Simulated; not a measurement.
**Collinear magnetic orders of NiPt**

Wanted: the moments of NiPt and the energy of each order that was tried.

Calculated with an electronic-structure code; r²SCAN; plane-wave spin-polarised DFT, collinear, default PAW files, self-consistent single point.

### Step 1. The structure

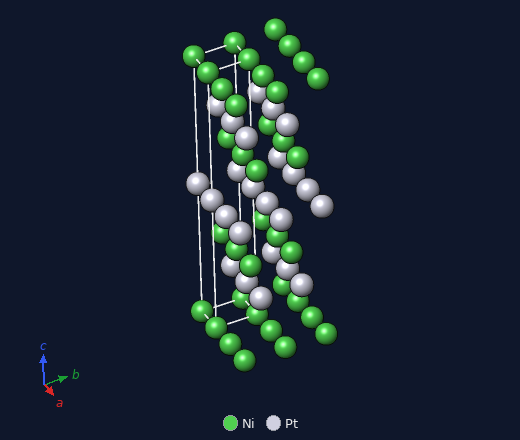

The starting structure, seen slightly off an axis (nickel green, platinum light grey). 3×2×1 cells are drawn. This picture shows the conventional cell, with its axes. Some periodic images of atoms are drawn too.

### Step 2. Start 1: ferro +

The first start has every moment pointing the same way.

input.yaml reads:

```yaml
crystal:
  lattice:
    - [1.3535998424, 0.7815012334, 4.2296453483]
    - [-1.3535998424, 0.7815012334, 4.2296453483]
    - [0.0, -1.5630024668, 4.2296453483]
  atoms:
    - { symbol: Ni, position: [0.0, 0.0, 0.0], spin: 1.0 }
    - { symbol: Pt, position: [0.5, 0.5, 0.5] }
magnetization:
  spin_polarized: true
kpoints:
  mp_grid: { grid: [20, 20, 20] }
hamiltonian:
  xc: r2scan
scf:
  occupations: { method: fermi_dirac, width: 0.15 }
  lower_state_search: "off"
checkpoint:
  write: ground.run
  compress: false
  write_wavefunctions: false
  write_every: 100000
```

Run with:

```
dft run input.yaml --threads 2 --pin off --max-ram 5120MiB --backend cpu --events-out ev --progress --plain --runs-dir out
```

Numbers of over 12 decimals in the logs are rounded to 6 here.

Output:

```text
basis.fft_grid_basis auto: the FFT boxes are laid along the combinations [[1, 0, -1], [0, 1, -1], [0, 0, 1]] of the cell's own vectors, 2.707, 2.707 and 4.509 Å long. The dense box has 20×20×36 points. Along the cell's own vectors, as sized, it would have 36×36×36, 3.24 times as many. Of the 12 symmetry operations that the crystal satisfies within crystal.symmetry.tolerance (time reversal apart; of a slab, those that [...]
Engine: dft, aarch64-unknown-linux-gnu
Pseudopotentials: kind: paw
Pseudopotential: Ni, paw, valence charge 18, recommended cutoff 500 eV (meta_gga), Ni.paw
Pseudopotential: Pt, paw, valence charge 18, recommended cutoff 500 eV (meta_gga), Pt.paw
Functional definition: r2SCAN
  parameter k0 = 0.174
  parameter k1 = 0.065
  parameter a1 = 4.9479
  exchange = r2scan_x(k0 = k0, k1 = k1, a1 = a1)
  correlation = r2scan_c
Crystal: 2 atoms, lattice volume = 26.846 Å³
Basis set: ecut = 500 eV, 675 PW (Γ), FFT grids on a1−a3, a2−a3, a3, exchange–correlation on 80×80×144 points (64 copies of the dense FFT grid, shifted against one another)
Bands: 23, of which v1, the nominal top of the filled ones, is band 18 counted from 1 (17 counted from 0)
Symmetry: 12 space group operations
Space group: R-3m (ITA 166), of the structure as read, at distance tolerance 3.0e-5 Å
Magnetic group: BNS 166.97 (UNI 1327), of the structure as read, at distance tolerance 3.0e-5 Å
k-points: 781 of 8000
Non-local potential: Ni, projectors of the file, l = 0: 3, l = 1: 2, l = 2: 3, l = 3: 1
Non-local potential: Pt, projectors of the file, l = 0: 3, l = 1: 2, l = 2: 2, l = 3: 1
PAW form: soft (Blöchl's): semilocal exchange-correlation on the pseudo side does not see the compensation charge
PAW frozen core: Ni, regenerated for the run's functional (the file was generated under x = pbe(κ = 0.804, μ = 0.219515), c = pbe(β = 0.066725))
PAW frozen core: Pt, regenerated for the run's functional (the file was generated under x = pbe(κ = 0.804, μ = 0.219515), c = pbe(β = 0.066725))
PAW one-centre angular grid: Ni, 590 points (default); XC on 160 Gauss nodes
PAW one-centre angular grid: Pt, 590 points (default); XC on 160 Gauss nodes
Initial density: superposition of atomic densities (chi_scale 0.1, normalization cell)
Starting moments: Σ|m| = 1 μB on 1 of 2 sites
Initial wavefunctions: pseudopotential atomic-orbital guess
Functional: x = r2scan, c = r2scan; τ floored in thin density (d = 2e-4 eV/Å³)
SCF iter   1: F=-18357.208649 eV  HF=-18385.231823 eV  |F-HF|=2.80e1  |Δ(HF+E_count)|=         —  Δρ=2.18e-1 (↑9.55e-2 ↓2.18e-1)  dr2=3.06e1  dr2_τ=1.86e-1  dr2_m=1.25e0  M=0.202 μB ∫|m|=0.251 μB  β_m=0.30  ethr=3.10e-3  ⟨swp⟩=5.0  Hψ=141802  notcnv=0
preconditioner: auto → Kerker (q_TF=auto, 2.865 Å⁻¹)  [metal: Δε(μ)=0.000 eV  Ē_g=11.148 eV  σ=0.150 eV  W_gap=0.00  n_scr=14 (ndim 8)  ℏωp=32.1 eV  f_vac=0.000  D(μ)=2.01/eV (n_scr^D=28)]
spin=Collinear: Kerker preconditioning applied to the charge; magnetization (m = ρ↑ − ρ↓) channel mixes plain (no charge-response kernel on spin).
SCF iter   2: F=-18380.588832 eV  HF=-18382.652102 eV  |F-HF|=2.06e0  |Δ(HF+E_count)|=    2.58e0  Δρ=7.29e-2 (↑4.43e-2 ↓7.29e-2)  dr2=1.69e0  dr2_τ=1.32e-1  dr2_m=5.96e-2  M=0.897 μB ∫|m|=0.932 μB  β_m=1.00  ethr=3.10e-3  ⟨swp⟩=3.3  Hψ=97601  notcnv=0  defer=2  κ⁻¹=1.0e0(r=1)
SCF iter   3: F=-18380.454098 eV  HF=-18382.354242 eV  |F-HF|=1.90e0  |Δ(HF+E_count)|=   2.98e-1  Δρ=5.65e-2 (↑2.13e-2 ↓5.65e-2)  dr2=2.28e0  dr2_τ=1.07e-2  dr2_m=1.32e-1  M=0.674 μB ∫|m|=0.768 μB  β_m=0.30  ethr=3.10e-3  ⟨swp⟩=2.7  Hψ=85462  notcnv=0  κ⁻¹=6.4e-3(r=2)
SCF iter   4: F=-18381.884703 eV  HF=-18382.237100 eV  |F-HF|=3.52e-1  |Δ(HF+E_count)|=   1.17e-1  Δρ=4.17e-2 (↑1.50e-2 ↓4.17e-2)  dr2=5.27e-1  dr2_τ=2.64e-2  dr2_m=6.90e-2  M=0.998 μB ∫|m|=1.083 μB  β_m=1.00  ethr=3.10e-3  ⟨swp⟩=2.2  Hψ=52686  notcnv=0  κ⁻¹=5.1e-4(r=3)
SCF iter   5: F=-18382.177046 eV  HF=-18382.205638 eV  |F-HF|=2.86e-2  |Δ(HF+E_count)|=   3.15e-2  Δρ=1.84e-2 (↑4.91e-3 ↓1.84e-2)  dr2=1.28e-1  dr2_τ=2.92e-3  dr2_m=2.21e-2  M=0.912 μB ∫|m|=1.030 μB  β_m=0.30  ethr=1.46e-3  ⟨swp⟩=2.1  Hψ=60407  notcnv=0  defer=11  κ⁻¹=5.3e-5(r=4)
SCF iter   6: F=-18382.292155 eV  HF=-18382.258720 eV  |F-HF|=3.34e-2  |Δ(HF+E_count)|=   5.31e-2  Δρ=9.26e-3 (↑4.39e-3 ↓9.26e-3)  dr2=3.14e-2  dr2_τ=1.05e-3  dr2_m=7.04e-3  M=1.019 μB ∫|m|=1.141 μB  β_m=1.00  ethr=3.56e-4  ⟨swp⟩=1.8  Hψ=47641  notcnv=0  defer=11  κ⁻¹=5.3e-6(r=5)
SCF iter   7: F=-18382.313159 eV  HF=-18382.268236 eV  |F-HF|=4.49e-2  |Δ(HF+E_count)|=   9.52e-3  Δρ=6.04e-3 (↑2.17e-3 ↓6.04e-3)  dr2=1.05e-2  dr2_τ=1.08e-4  dr2_m=1.32e-3  M=1.037 μB ∫|m|=1.180 μB  β_m=1.00  ethr=8.71e-5  ⟨swp⟩=1.7  Hψ=59548  notcnv=0  defer=11  κ⁻¹=2.3e-6(r=6)
SCF iter   8: F=-18382.319917 eV  HF=-18382.288018 eV  |F-HF|=3.19e-2  |Δ(HF+E_count)|=   1.98e-2  Δρ=5.81e-3 (↑1.55e-3 ↓5.81e-3)  dr2=7.68e-3  dr2_τ=3.21e-5  dr2_m=1.40e-3  M=1.057 μB ∫|m|=1.213 μB  β_m=1.00  ethr=2.92e-5  ⟨swp⟩=1.0  Hψ=43655  notcnv=0  defer=11  κ⁻¹=1.0e-7(r=7)
SCF iter   9: F=-18382.320589 eV  HF=-18382.300877 eV  |F-HF|=1.97e-2  |Δ(HF+E_count)|=   1.29e-2  Δρ=6.71e-3 (↑2.36e-3 ↓6.71e-3)  dr2=1.28e-2  dr2_τ=4.42e-5  dr2_m=1.43e-3  M=1.076 μB ∫|m|=1.242 μB  β_m=1.00  ethr=2.13e-5  ⟨swp⟩=1.0  Hψ=42251  notcnv=0  defer=11  κ⁻¹=9.5e-8(r=8)
SCF iter  10: F=-18382.316518 eV  HF=-18382.309975 eV  |F-HF|=6.54e-3  |Δ(HF+E_count)|=   9.10e-3  Δρ=7.22e-3 (↑3.30e-3 ↓7.22e-3)  dr2=1.98e-2  dr2_τ=7.24e-5  dr2_m=1.40e-3  M=1.094 μB ∫|m|=1.268 μB  β_m=1.00  ethr=2.13e-5  ⟨swp⟩=1.1  Hψ=42407  notcnv=0  defer=11  κ⁻¹=1.4e-7(r=8)
[...]
spin-set hold released at iteration 16 (site moments' squared step at or under half its running peak, from the soft ceiling on): the magnetisation degrees of freedom join the quasi-Newton model from the next iteration; the mixer history was flushed
[...]
SCF iter  19: F=-18382.347140 eV  HF=-18382.345266 eV  |F-HF|=1.87e-3  |Δ(HF+E_count)|=   1.24e-3  Δρ=2.28e-3 (↑1.34e-3 ↓2.28e-3)  dr2=1.34e-3  dr2_τ=7.97e-6  dr2_m=1.14e-4  M=1.122 μB ∫|m|=1.330 μB  β_m=1.20  ethr=4.22e-6  ⟨swp⟩=1.0  Hψ=42718  notcnv=0  defer=8  κ⁻¹=7.6e-4(r=3)
SCF iter  20: F=-18382.350049 eV  HF=-18382.349023 eV  |F-HF|=1.03e-3  |Δ(HF+E_count)|=   3.76e-3  Δρ=1.58e-3 (↑1.05e-3 ↓1.58e-3)  dr2=5.20e-4  dr2_τ=5.17e-6  dr2_m=5.80e-5  M=1.123 μB ∫|m|=1.335 μB  β_m=1.20  ethr=3.71e-6  ⟨swp⟩=2.0  Hψ=59353  notcnv=0  defer=8  κ⁻¹=1.2e-4(r=4)
SCF iter  21: F=-18382.351478 eV  HF=-18382.351238 eV  |F-HF|=2.39e-4  |Δ(HF+E_count)|=   2.22e-3  Δρ=8.38e-4 (↑7.04e-4 ↓8.38e-4)  dr2=1.58e-4  dr2_τ=1.80e-6  dr2_m=8.05e-6  M=1.125 μB ∫|m|=1.340 μB  β_m=1.20  ethr=1.45e-6  ⟨swp⟩=2.0  Hψ=63105  notcnv=0  defer=7  κ⁻¹=8.3e-5(r=5)
SCF iter  22: F=-18382.351762 eV  HF=-18382.351745 eV  |F-HF|=1.76e-5  |Δ(HF+E_count)|=   5.06e-4  Δρ=1.69e-4 (↑1.69e-4 ↓1.63e-4)  dr2=2.15e-5  dr2_τ=2.20e-7  dr2_m=2.10e-7  M=1.127 μB ∫|m|=1.344 μB  β_m=1.20  ethr=4.40e-7  ⟨swp⟩=2.0  Hψ=73078  notcnv=0  defer=7  κ⁻¹=3.0e-5(r=6)
SCF iter  23: F=-18382.351765 eV  HF=-18382.351760 eV  |F-HF|=5.74e-6  |Δ(HF+E_count)|=   1.51e-5  Δρ=1.48e-4 (↑8.95e-5 ↓1.48e-4)  dr2=9.22e-6  dr2_τ=7.26e-8  dr2_m=5.87e-7  M=1.128 μB ∫|m|=1.345 μB  β_m=1.20  ethr=5.98e-8  ⟨swp⟩=2.3  Hψ=55827  notcnv=0  defer=7  κ⁻¹=1.6e-5(r=7)
SCF iter  24: F=-18382.351777 eV  HF=-18382.351774 eV  |F-HF|=3.11e-6  |Δ(HF+E_count)|=   1.44e-5  Δρ=7.84e-5 (↑5.71e-5 ↓7.84e-5)  dr2=1.41e-6  dr2_τ=2.07e-8  dr2_m=7.59e-8  M=1.127 μB ∫|m|=1.344 μB  β_m=1.20  ethr=2.56e-8  ⟨swp⟩=1.6  Hψ=40806  notcnv=0  defer=7  κ⁻¹=6.2e-6(r=8)
SCF iter  25: F=-18382.351779 eV  HF=-18382.351780 eV  |F-HF|=9.72e-7  |Δ(HF+E_count)|=   5.62e-6  Δρ=8.19e-5 (↑3.07e-5 ↓8.19e-5)  dr2=2.30e-6  dr2_τ=1.58e-8  dr2_m=2.63e-7  M=1.127 μB ∫|m|=1.344 μB  β_m=1.20  ethr=3.91e-9  ⟨swp⟩=2.0  Hψ=64565  notcnv=0  defer=7  κ⁻¹=1.3e-5(r=8)
SCF iter  26: F=-18382.351780 eV  HF=-18382.351780 eV  |F-HF|=4.83e-8  |Δ(HF+E_count)|=   3.13e-7  Δρ=2.86e-5 (↑1.18e-5 ↓2.86e-5)  dr2=3.28e-7  dr2_τ=1.33e-9  dr2_m=2.53e-8  M=1.127 μB ∫|m|=1.344 μB  β_m=1.20  ethr=3.91e-9  ⟨swp⟩=2.2  Hψ=47289  notcnv=0  defer=7  κ⁻¹=1.2e-4(r=8)
SCF iter  27: F=-18382.351780 eV  HF=-18382.351780 eV  |F-HF|=1.15e-7  |Δ(HF+E_count)|=   5.52e-8  Δρ=1.53e-5 (↑7.64e-6 ↓1.53e-5)  dr2=9.31e-8  dr2_τ=4.53e-10  dr2_m=7.88e-9  M=1.127 μB ∫|m|=1.344 μB  β_m=1.20  ethr=2.78e-10  ⟨swp⟩=1.9  Hψ=89905  notcnv=0  κ⁻¹=1.0e-5(r=8)
SCF iter  28: F=-18382.351780 eV  HF=-18382.351780 eV  |F-HF|=2.74e-8  |Δ(HF+E_count)|=   1.17e-7  Δρ=8.59e-6 (↑3.76e-6 ↓8.59e-6)  dr2=2.25e-8  dr2_τ=1.86e-10  dr2_m=4.65e-9  M=1.127 μB ∫|m|=1.344 μB  ethr=2.59e-10  ⟨swp⟩=3.0  Hψ=85725  notcnv=0
SCF 1 converged in 28 iterations: F = -18382.351780 eV  dr2 = 2.25e-8
  greatest PAW one-centre occupation: 1.002 electrons in one spin orbital (limit 2), on the Ni atom at site 0 (counted from 0), in its partial waves of l = 1
this state was not tested for a lower state beside it, because the mixer in use, unlike msr1, does not test its closes by its own steps (another_mixer; see scf.mixing.algorithm and scf.lower_state_search)
SCF converged after 28 iterations
Magnetization: 1.1266 μB (18.5633 up, 17.4367 down)
Absolute magnetization: 1.3449 μB (∫|ρ↑−ρ↓|, with the PAW one-centre terms)
Spin contamination: 0.0689 ħ² per cell (⟨S²⟩ above its minimum at these occupations)
Per-site moments (μB) at R_I (Å): [(0.987795, 1.084761), (0.228387, 1.084761)]
Free energy (F): -18382.351780 eV
Harris-Foulkes:  -18382.351780 eV  (|F-HF|=2.74e-8)
Internal energy: -18382.236121 eV  (E = F + TS)
E sigma→0 (E₀):  -18382.293950 eV
Entropy (-TS):   -0.115660 eV (-57.830 meV/atom)
Fermi energy:    20.359548 eV
--- Per-component energies (eV) ---
  E_band       = -469.790084
  E_kinetic    = 918.922331
  E_local      = -5096.998209  (includes V_loc(G=0)·N_el)
  E_nonlocal   = 845.725588
  E_hartree    = 2074.809176
  E_xc         = -328.518125
  E_vxc        = -453.709290  (∫ρ·V_xc dr)
  E_paw        = -11127.024037  (= ΣΔE_a)
  E_vpaw       = -863.394633  (= ΣTr[D̂ρ^β])
  E_aug_tail   = 0.000387  (compensation charges beyond the density's cutoff)
  E_vtau       = 30.053393  (kinetic-family band-sum trace: ∫τ·v_τ [+ j·A + Jᵃ·Aᵃ] dr)
  E_ewald      = -5668.621671
  E_core_change = -0.531563  (= ΣΔE_core)
  E_smearing   = -0.115660  (= −TS)
  E_closure    = 0.000000  (closes the sum)
  Σ components = -18382.351780   (vs F -18382.351780, Δ=0.00e0)
```

Wall time 2.1 min (2 threads of Arm Neoverse V1, shared host); peak memory 1.1 GiB.

Reading the cycles: dr2 is the Hartree energy of the density residual (eV), the measure of convergence; HF is the Harris–Foulkes estimate of the energy, which meets the free energy F at convergence.

Site moment by atom:

| atom | site moment (μB) |
| --- | --- |
| Ni1 | 0.988 |
| Pt2 | 0.228 |

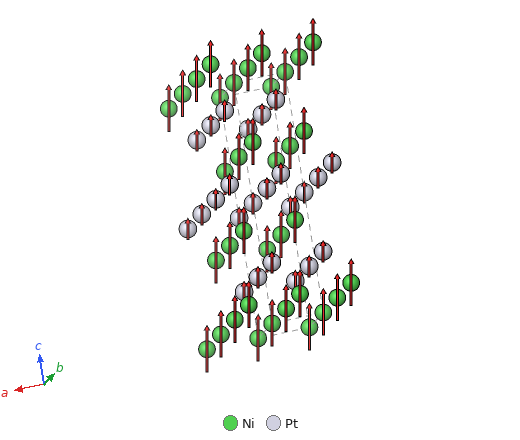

Site moment as arrows, the longest 0.988 μB. Up and down stand for the sign. Arrows give size and sign along the axis of quantisation, drawn up and down the page. Each arrow also spans its atom, so small moments look longer than they are. 2×3×1 conventional cells are drawn. Some periodic images of atoms are drawn too.

The run ends ferromagnetic, with moments up to 0.988 μB.

[end of part 1 of 2]

[Logs and program files are shortened in this print: banners, set-up blocks, solver, clock and traceback lines can be left out without a mark of their own.]

[Logs are printed without paths, hosts, clocks, repeated set-up lines and the standing remarks that a program may print on its own settings, such as how far it seeks lower states.]

[Hosts, paths, dates, database ids (printed as entryN), source tags and the programs' standing remarks are cut or masked in the printed files.]

[Where a cell is said to come from a database of computed structures, the database is the Materials Project.]
